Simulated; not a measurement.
# Re 5d states at the surface of Re

A free-standing slab of Re with (100) faces, 12 atomic layers thick. Computed with PBEsol (a plane-wave cutoff of 420 eV and 14 × 8 × 1 k-points). Curves are smoothed (Gaussian, σ = 0.15 eV).

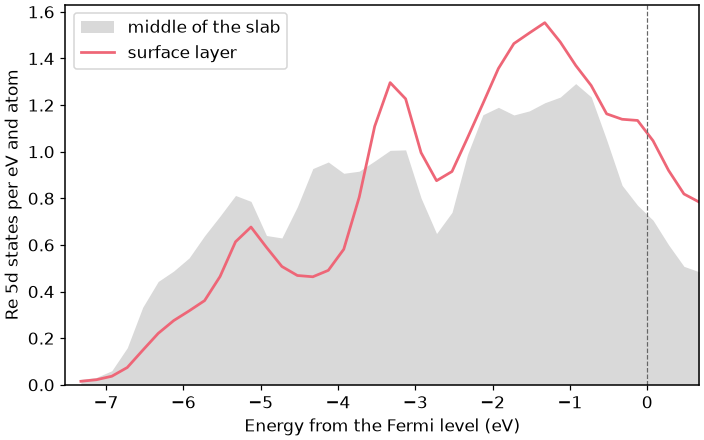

In the range drawn the filled Re 5d states of a surface atom lie at −2.52 eV on average, those of an atom in the middle of the slab at −2.94 eV. At the Fermi level the surface atom has 1.1 Re 5d states per eV, the inner one 0.73.

The run has no spin–orbit coupling, which matters for Re. So thin a slab has no true bulk in its middle.

Measured cost: 80 s on 4 threads of Intel Xeon at 2.50GHz (Skylake/Cascade Lake), shared host (SCF, states at listed k-points, fields at the nuclei and DOS, PBEsol, Re, 12 atoms, k-mesh 14×8×1, cutoff 420 eV).
